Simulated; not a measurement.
# The band structure of TaS₂

Two layers of TaS₂; a = 3.350 Å in the plane. The plot shows bands calculated with the PBEsol functional and spin–orbit coupling (a plane-wave cutoff of 420 eV and 12 × 12 × 1 k-points). Zero is the Fermi level.

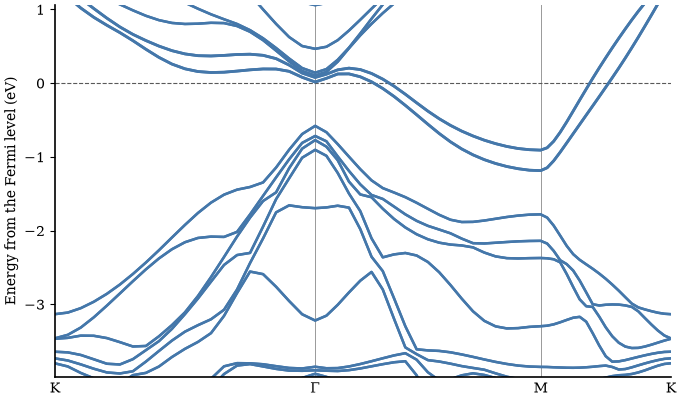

Two bands cross the Fermi level on these lines, each for both spins, so there is no gap. The lowest of them runs from −1.19 eV at M to 1.33 eV at K. Another, higher up, runs from −0.91 eV at M to 1.33 eV at K.

The run (SCF and bands, PBEsol, spin-orbit, TaS2, 6 atoms, k-mesh 12×12×1, cutoff 420 eV) took 1.8 min on 4 threads of Arm Neoverse V2, shared host.
